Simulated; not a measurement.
## Geometry relaxation, with input and output: Al$_{6}$N$_{6}$O (charge −2) (part 1 of 2)

The run: geometry relaxation of Al$_{6}$N$_{6}$O (defect cell, 13 atoms in the cell, total charge −2). Method and program: DFT LDA, scalar-relativistic, plane waves, PAW, no spin polarisation.

The structure derives from an entry of the Crystallography Open Database. Figures and captions count atoms from 1; the log counts them from 0 in places.

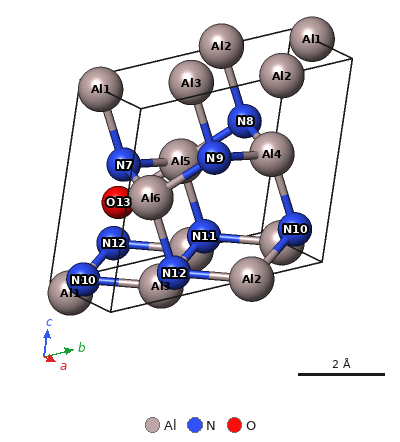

**Figure 1.** The input geometry (ball-and-stick view of the cell of the calculation, seen slightly off an axis; atoms are numbered from 1 in the order of the input). Near neighbours in the crystal (not all of them lie inside the picture): Al has 4 N at 1.88 to 1.89 Å; Al has 4 N at 1.88 to 1.89 Å and 1 O at 1.89 Å; N has 4 Al at 1.88 to 1.89 Å; O has 3 Al at 1.89 Å.

The input
```yaml
crystal:
  lattice:
    - [-4.6332595461, -2.6750136462, 0.0]
    - [-4.6332595461, 2.6750136462, 0.0]
    - [-3.0888396974, 0.0, -4.9429778715]
  atoms:
    - { symbol: Al, position: [0.333832851, 0.0004995176, 0.9985014471] }
    - { symbol: Al, position: [0.0004995176, 0.6671661843, 0.9985014471] }
    - { symbol: Al, position: [0.6671661843, 0.333832851, 0.9985014471] }
    - { symbol: Al, position: [0.5004995176, 0.833832851, 0.4985014471] }
    - { symbol: Al, position: [0.1671661843, 0.5004995176, 0.4985014471] }
    - { symbol: Al, position: [0.833832851, 0.1671661843, 0.4985014471] }
    - { symbol: "N", position: [0.461167149, 0.1278338157, 0.6164985529] }
    - { symbol: "N", position: [0.1278338157, 0.7945004824, 0.6164985529] }
    - { symbol: "N", position: [0.7945004824, 0.461167149, 0.6164985529] }
    - { symbol: "N", position: [0.6278338157, 0.961167149, 0.1164985529] }
    - { symbol: "N", position: [0.2945004824, 0.6278338157, 0.1164985529] }
    - { symbol: "N", position: [0.961167149, 0.2945004824, 0.1164985529] }
    - { symbol: O, position: [0.2087701209, 0.208832851, 1.3735014471] }
total_charge: -2
basis:
  ecutwfc: 420
kpoints:
  mp_grid: { grid: [6, 6, 4] }
hamiltonian:
  xc: lda
scf:
  occupations: { method: gaussian, width: 0.05 }
output:
  forces: true
  stress: true
  eigenvalues: true
  write_density: true
  write_potential: true
  elf: true
  volumetric_format: npy
relax:
  adjacent_minimum: "off"
  f_tol: 0.03
  max_steps: 40
```

Machine: 4 threads of Intel Xeon @ 2.90GHz (Ice Lake), 32 GiB of memory available, shared host.

Command:
```bash
dft run input.yaml --threads 4 --pin off --max-ram 8192MiB --backend cpu --events-out ev --progress --plain --runs-dir out
```

What the program printed
```
Warning: output.stress: scf.convergence.dr2_threshold = 1e-7 eV (the SCF's general default) is looser than the 1.3e-9 eV advised for a printed stress (1e-10 eV for each atom of the cell: 13). What an SCF threshold leaves in a stress goes as its square root, and in the free energy as the threshold itself, and one threshold admits the most on a small cell: of the crystals measured, under no hybrid functional and no lock of the moments, on runs that ended without the residual-converged pass, on stresses that held no estimate of that error, the worst erred by over 100 MPa in a component at 1e-7 eV an atom and by under 5 at 1e-10. Every solve of this run answers to scf.convergence.dr2_threshold, and the tensor of one is reported: a single SCF on the reported geometry and on this run's grids (its basis.xc_grid and basis.ecutrho_ratio typed), with scf.convergence.dr2_threshold at 1.3e-9 eV or tighter, prints it and tightens no other solve. Else set scf.convergence.dr2_threshold to 1.3e-9 eV or tighter. The threshold is an SCF's pass mark: one that does not reach it within its budget of iterations ends unconverged, or closes short of it on a stop that the run arms, and scf.convergence.dr2_threshold's page says what that costs each kind of run
Engine: dft, x86_64-unknown-linux-gnu
Pseudopotentials: kind: paw
Pseudopotential: Al, paw, valence charge 3, recommended cutoff 420 eV (normal), Al.paw
Pseudopotential: N, paw, valence charge 5, recommended cutoff 420 eV (normal), N.paw
Pseudopotential: O, paw, valence charge 6, recommended cutoff 420 eV (normal), O.paw
Functional definition: SPW92
  exchange = slater_x
  correlation = pw_c
Crystal: 13 atoms, lattice volume = 122.527 Å³
Basis set: ecut = 420 eV, 2375 PW (Γ)
Bands: 41, of which v1, the nominal top of the filled ones, is band 28 counted from 1 (27 counted from 0)
Symmetry: 1 space group operations
Space group: P1 (ITA 1), of the structure as read, at distance tolerance 5.0e-5 Å
k-points: 76 of 144 (time reversal used)
Non-local potential: Al, projectors of the file, l = 0: 2, l = 1: 2, l = 2: 1
Non-local potential: N, projectors of the file, l = 0: 2, l = 1: 2, l = 2: 1
Non-local potential: O, projectors of the file, l = 0: 2, l = 1: 2, l = 2: 1
PAW form: soft (Blöchl's): semilocal exchange-correlation on the pseudo side does not see the compensation charge
PAW frozen core: Al, regenerated for the run's functional, and the local potential with it (the file was generated under x = pbe(κ = 0.804, μ = 0.2195149727645171), c = pbe(β = 0.06672455060314922))
PAW frozen core: N, regenerated for the run's functional, and the local potential with it (the file was generated under x = pbe(κ = 0.804, μ = 0.2195149727645171), c = pbe(β = 0.06672455060314922))
PAW frozen core: O, regenerated for the run's functional, and the local potential with it (the file was generated under x = pbe(κ = 0.804, μ = 0.2195149727645171), c = pbe(β = 0.06672455060314922))
PAW one-centre angular grid: Al, 110 points (default); XC on 64 Gauss nodes
PAW one-centre angular grid: N, 110 points (default); XC on 64 Gauss nodes
PAW one-centre angular grid: O, 110 points (default); XC on 64 Gauss nodes
Initial density: superposition of atomic densities (neutral atoms scaled as one to the charged cell's electrons: chi_scale 0, normalization atom), corrected by the library's trained network
Initial wavefunctions: pseudopotential atomic-orbital guess
Functional: x = slater, c = lda
SCF iter   1: F=—  HF=-5869.301731 eV  |F-HF|=—  |Δ(HF+E_count)|=         —  Δρ=5.67e-2  dr2=3.95e0  ethr=1.77e-3  ⟨swp⟩=6.8  Hψ=15817  notcnv=0  defer=65
preconditioner: auto → Resta (q_TF=auto, 2.395 Å⁻¹)  ε∞=4.7  [insulator: Δε(μ)=1.915 eV  Ē_g=13.044 eV  σ=0.050 eV  W_gap=1.00  n_scr=26 (ndim 8)  ℏωp=25.1 eV  f_vac=0.000  D(μ)=0.00/eV (n_scr^D=0)  ε∞_Penn≈4.7]
SCF iter   2: F=—  HF=-5868.123974 eV  |F-HF|=—  |Δ(HF+E_count)|=    1.18e0  Δρ=1.37e-2  dr2=1.26e-1  ethr=1.77e-3  ⟨swp⟩=2.6  Hψ=6230  notcnv=0  defer=623
SCF iter   3: F=—  HF=-5868.099512 eV  |F-HF|=—  |Δ(HF+E_count)|=   2.45e-2  Δρ=6.19e-3  dr2=3.33e-2  ethr=2.26e-4  ⟨swp⟩=3.0  Hψ=4834  notcnv=0  defer=623
SCF iter   4: F=—  HF=-5868.092208 eV  |F-HF|=—  |Δ(HF+E_count)|=   7.30e-3  Δρ=2.99e-3  dr2=7.64e-3  ethr=5.94e-5  ⟨swp⟩=2.1  Hψ=4265  notcnv=0  defer=623
SCF iter   5: F=—  HF=-5868.090334 eV  |F-HF|=—  |Δ(HF+E_count)|=   1.87e-3  Δρ=5.06e-4  dr2=1.79e-4  ethr=1.36e-5  ⟨swp⟩=2.0  Hψ=5858  notcnv=0  defer=622
SCF iter   6: F=-5868.090328 eV  HF=-5868.090329 eV  |F-HF|=1.47e-6  |Δ(HF+E_count)|=   5.19e-6  Δρ=5.07e-5  dr2=3.30e-6  ethr=4.02e-8  ⟨swp⟩=15.4  Hψ=27055  notcnv=0
SCF 1 converged in 6 iterations: F = -5868.090328 eV  dr2 = 3.30e-6
  greatest PAW one-centre occupation: 0.878 electrons in one spin orbital (limit 2), on the O atom at site 12 (counted from 0), in its partial waves of l = 0
relax step   1: F+E_penalty+E_count = -5868.09032753 eV  Δ(F+E_penalty+E_count) = +0.000e0 eV  max|allowed force component| = 4.342e0 eV/Å  Δτ_max = 0.0000 Å  (6 SCF iters, dr2 threshold 2.25e-5 eV, accepted)
Initial density: handed on by an earlier stage of this run
Initial wavefunctions: those handed on with the density
iter 1 solved again at ethr=7.16e-4 eV; its pass at ethr=3.10e-3 eV (dr2=4.01e-1 eV) is discarded
SCF iter   1: F=—  HF=-5871.324841 eV  |F-HF|=—  |Δ(HF+E_count)|=         —  Δρ=1.78e-2  dr2=3.99e-1  ethr=7.16e-4  ⟨swp⟩=1.0  Hψ=14654  notcnv=0  defer=395
preconditioner: auto → Resta (q_TF=auto, 2.395 Å⁻¹)  ε∞=4.4  [insulator: Δε(μ)=3.097 eV  Ē_g=13.651 eV  σ=0.050 eV  W_gap=1.00  n_scr=26 (ndim 8)  ℏωp=25.1 eV  f_vac=0.000  D(μ)=0.00/eV (n_scr^D=0)  ε∞_Penn≈4.4]
SCF iter   2: F=—  HF=-5871.227104 eV  |F-HF|=—  |Δ(HF+E_count)|=   9.77e-2  Δρ=8.67e-3  dr2=9.08e-2  ethr=7.12e-4  ⟨swp⟩=3.0  Hψ=4384  notcnv=0  defer=396
SCF iter   3: F=—  HF=-5871.199042 eV  |F-HF|=—  |Δ(HF+E_count)|=   2.81e-2  Δρ=3.48e-3  dr2=1.52e-2  ethr=1.62e-4  ⟨swp⟩=2.0  Hψ=6209  notcnv=0  defer=614
SCF iter   4: F=—  HF=-5871.194712 eV  |F-HF|=—  |Δ(HF+E_count)|=   4.33e-3  Δρ=6.32e-4  dr2=3.21e-4  ethr=2.71e-5  ⟨swp⟩=2.0  Hψ=4594  notcnv=0  defer=614
SCF iter   5: F=—  HF=-5871.194640 eV  |F-HF|=—  |Δ(HF+E_count)|=   7.20e-5  Δρ=2.34e-4  dr2=4.89e-5  ethr=1.79e-7  ⟨swp⟩=17.0  Hψ=27800  notcnv=0
SCF iter   6: F=-5871.194629 eV  HF=-5871.194629 eV  |F-HF|=4.53e-7  |Δ(HF+E_count)|=   1.04e-5  Δρ=4.27e-5  dr2=1.68e-6  ethr=8.74e-8  ⟨swp⟩=11.4  Hψ=25514  notcnv=0
SCF 2 converged in 6 iterations: F = -5871.194629 eV  dr2 = 1.68e-6
  greatest PAW one-centre occupation: 0.874 electrons in one spin orbital (limit 2), on the O atom at site 12 (counted from 0), in its partial waves of l = 0
relax step   2: F+E_penalty+E_count = -5871.19462872 eV  Δ(F+E_penalty+E_count) = -3.104e0 eV  max|allowed force component| = 1.167e0 eV/Å  Δτ_max = 0.1436 Å  (6 SCF iters, dr2 threshold 1.00e-4 eV, accepted)
SCF iter   1: F=—  HF=-5871.459399 eV  |F-HF|=—  |Δ(HF+E_count)|=         —  Δρ=6.58e-3  dr2=7.98e-2  ethr=9.68e-4  ⟨swp⟩=4.0  Hψ=8693  notcnv=0  defer=527
preconditioner: auto → Resta (q_TF=auto, 2.395 Å⁻¹)  ε∞=4.3  [insulator: Δε(μ)=3.616 eV  Ē_g=13.747 eV  σ=0.050 eV  W_gap=1.00  n_scr=26 (ndim 8)  ℏωp=25.1 eV  f_vac=0.000  D(μ)=0.00/eV (n_scr^D=0)  ε∞_Penn≈4.3]
SCF iter   2: F=—  HF=-5871.437754 eV  |F-HF|=—  |Δ(HF+E_count)|=   2.16e-2  Δρ=3.44e-3  dr2=1.99e-2  ethr=1.43e-4  ⟨swp⟩=2.8  Hψ=5066  notcnv=0  defer=525
SCF iter   3: F=—  HF=-5871.430951 eV  |F-HF|=—  |Δ(HF+E_count)|=   6.80e-3  Δρ=1.65e-3  dr2=3.34e-3  ethr=3.56e-5  ⟨swp⟩=2.0  Hψ=4719  notcnv=0  defer=525
SCF iter   4: F=—  HF=-5871.430032 eV  |F-HF|=—  |Δ(HF+E_count)|=   9.19e-4  Δρ=3.00e-4  dr2=1.12e-4  ethr=5.96e-6  ⟨swp⟩=2.0  Hψ=4719  notcnv=0  defer=525
SCF iter   5: F=-5871.429992 eV  HF=-5871.429994 eV  |F-HF|=2.69e-6  |Δ(HF+E_count)|=   3.80e-5  Δρ=5.62e-5  dr2=3.91e-6  ethr=1.52e-7  ⟨swp⟩=17.9  Hψ=27517  notcnv=0
SCF 3 converged in 5 iterations: F = -5871.429992 eV  dr2 = 3.91e-6
  greatest PAW one-centre occupation: 0.875 electrons in one spin orbital (limit 2), on the O atom at site 12 (counted from 0), in its partial waves of l = 0
relax step   3: F+E_penalty+E_count = -5871.42999178 eV  Δ(F+E_penalty+E_count) = -2.354e-1 eV  max|allowed force component| = 2.894e-1 eV/Å  Δτ_max = 0.0571 Å  (5 SCF iters, dr2 threshold 8.52e-5 eV, accepted)
SCF iter   1: F=—  HF=-5871.444419 eV  |F-HF|=—  |Δ(HF+E_count)|=         —  Δρ=1.36e-3  dr2=2.71e-3  ethr=5.72e-5  ⟨swp⟩=2.9  Hψ=7176  notcnv=0  defer=530
preconditioner: auto → Resta (q_TF=auto, 2.395 Å⁻¹)  ε∞=4.3  [insulator: Δε(μ)=3.679 eV  Ē_g=13.758 eV  σ=0.050 eV  W_gap=1.00  n_scr=26 (ndim 8)  ℏωp=25.1 eV  f_vac=0.000  D(μ)=0.00/eV (n_scr^D=0)  ε∞_Penn≈4.3]
SCF iter   2: F=—  HF=-5871.443717 eV  |F-HF|=—  |Δ(HF+E_count)|=   7.02e-4  Δρ=6.80e-4  dr2=6.29e-4  ethr=4.84e-6  ⟨swp⟩=2.4  Hψ=4732  notcnv=0  defer=530
SCF iter   3: F=—  HF=-5871.443505 eV  |F-HF|=—  |Δ(HF+E_count)|=   2.12e-4  Δρ=2.63e-4  dr2=1.08e-4  ethr=1.12e-6  ⟨swp⟩=2.0  Hψ=4714  notcnv=0  defer=530
SCF iter   4: F=-5871.443471 eV  HF=-5871.443472 eV  |F-HF|=1.37e-6  |Δ(HF+E_count)|=   3.26e-5  Δρ=5.90e-5  dr2=2.96e-6  ethr=9.35e-9  ⟨swp⟩=16.0  Hψ=26983  notcnv=0
SCF 4 converged in 4 iterations: F = -5871.443471 eV  dr2 = 2.96e-6
relax step   4: F+E_penalty+E_count = -5871.44347058 eV  Δ(F+E_penalty+E_count) = -1.348e-2 eV  max|allowed force component| = 1.037e-1 eV/Å  Δτ_max = 0.0108 Å  (4 SCF iters, dr2 threshold 5.24e-6 eV, accepted)
SCF iter   1: F=—  HF=-5871.447737 eV  |F-HF|=—  |Δ(HF+E_count)|=         —  Δρ=1.81e-3  dr2=3.67e-3  ethr=5.04e-5  ⟨swp⟩=2.9  Hψ=7106  notcnv=0  defer=545
preconditioner: auto → Resta (q_TF=auto, 2.395 Å⁻¹)  ε∞=4.3  [insulator: Δε(μ)=3.701 eV  Ē_g=13.756 eV  σ=0.050 eV  W_gap=1.00  n_scr=26 (ndim 8)  ℏωp=25.1 eV  f_vac=0.000  D(μ)=0.00/eV (n_scr^D=0)  ε∞_Penn≈4.3]
SCF iter   2: F=—  HF=-5871.446832 eV  |F-HF|=—  |Δ(HF+E_count)|=   9.05e-4  Δρ=7.93e-4  dr2=5.15e-4  ethr=6.55e-6  ⟨swp⟩=2.0  Hψ=5837  notcnv=0  defer=545
SCF iter   3: F=—  HF=-5871.446697 eV  |F-HF|=—  |Δ(HF+E_count)|=   1.35e-4  Δρ=3.41e-4  dr2=1.28e-4  ethr=9.20e-7  ⟨swp⟩=2.0  Hψ=4699  notcnv=0  defer=545
SCF iter   4: F=—  HF=-5871.446658 eV  |F-HF|=—  |Δ(HF+E_count)|=   3.96e-5  Δρ=4.79e-5  dr2=2.05e-6  ethr=2.28e-7  ⟨swp⟩=2.4  Hψ=4159  notcnv=0  defer=545
SCF iter   5: F=—  HF=-5871.446658 eV  |F-HF|=—  |Δ(HF+E_count)|=   2.67e-7  Δρ=1.95e-5  dr2=3.74e-7  ethr=3.66e-9  ⟨swp⟩=2.0  Hψ=4299  notcnv=0  defer=545
SCF iter   6: F=-5871.446658 eV  HF=-5871.446658 eV  |F-HF|=1.34e-8  |Δ(HF+E_count)|=   8.24e-8  Δρ=4.14e-6  dr2=2.38e-8  ethr=1.79e-10  ⟨swp⟩=15.4  Hψ=21379  notcnv=0
SCF 5 converged in 6 iterations: F = -5871.446658 eV  dr2 = 2.38e-8
relax step   5: F+E_penalty+E_count = -5871.44665795 eV  Δ(F+E_penalty+E_count) = -3.187e-3 eV  max|allowed force component| = 1.820e-2 eV/Å  Δτ_max = 0.0218 Å  (6 SCF iters, accepted)
```

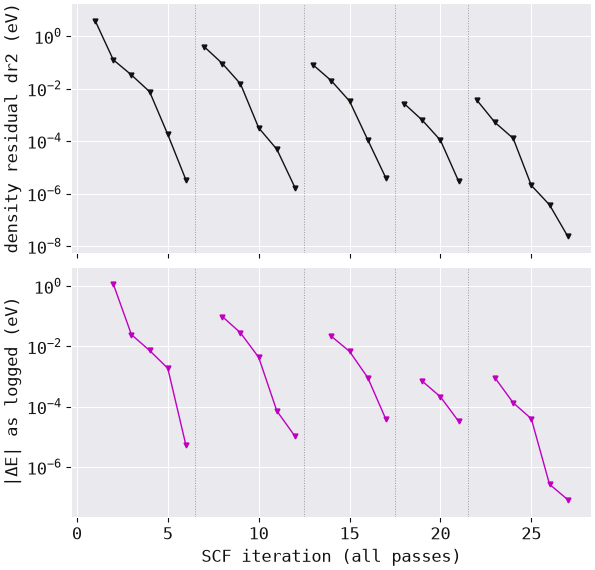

**Figure 2.** Convergence of the self-consistent field: density residual dr2 and size of the energy change against the SCF iteration. The dotted lines part the SCF passes of the relaxation: geometry steps, rejected trials and re-solves on a re-selected basis. The 5 passes take 4 to 6 iterations each, 27 in all.

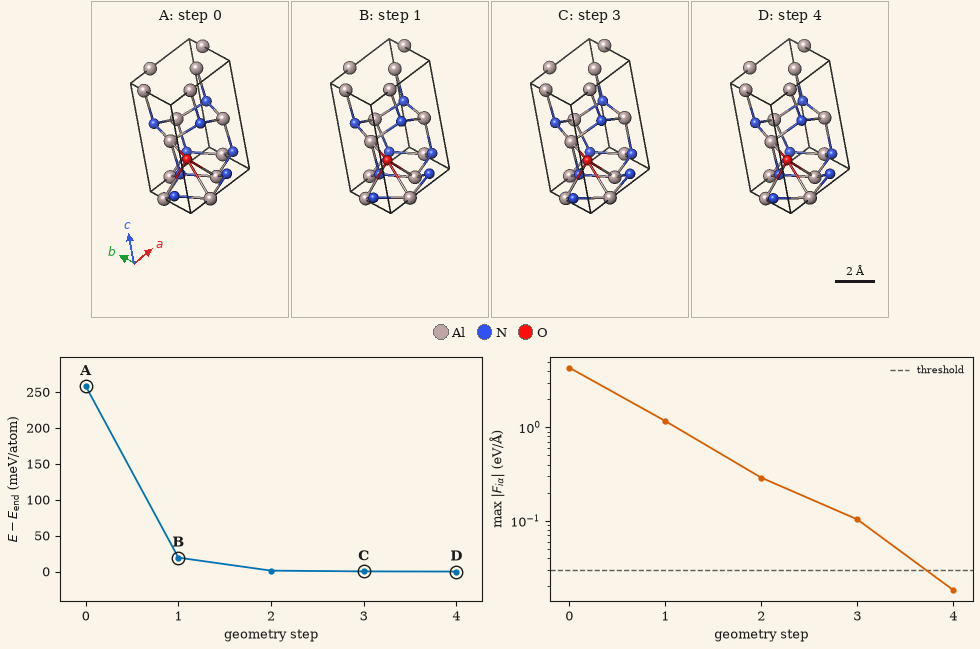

**Figure 3.** Frames of the relaxation (ball-and-stick view of the cell of the calculation, seen slightly off an axis) above the curves, on which the letters mark them (the first geometry is step 0 here and step 1 in the log).

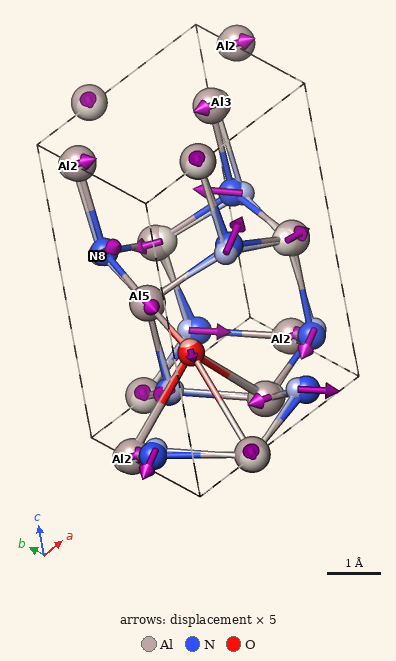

**Figure 4.** Start (faint) and end (solid) with the displacements as pink arrows, magnified 5 times (ball-and-stick view of the cell of the calculation, seen slightly off an axis). The largest moves, 0.19 Å, are those of N7, N8 and N9. By element the largest moves are N 0.19 Å, Al 0.13 Å, O 0.06 Å. The cell doesn't change. Distances before and after: Al1–O13 2.572 → 2.448 Å, Al4–O13 1.888 → 1.781 Å, Al4–N7 1.876 → 1.952 Å, Al1–N11 1.876 → 1.808 Å. Among the angles that change: Al4–N8–Al6 110.8° → 94.7°, N10–Al3–N11 110.8° → 124.7°, N7–Al5–N9 110.8° → 121.8°. The energy falls by 258 meV per atom in 4 geometry steps. Largest force component: 4.3 eV/Å at the start, 0.018 eV/Å at the end. (Atoms are counted from 1 in the order of the input.)

The LDA relaxation behind this (13 atoms in its input) took 73 s of wall time on 4 threads of Intel Xeon Platinum 8375C (Ice Lake). The machine was shared with other jobs. The program was a development build.
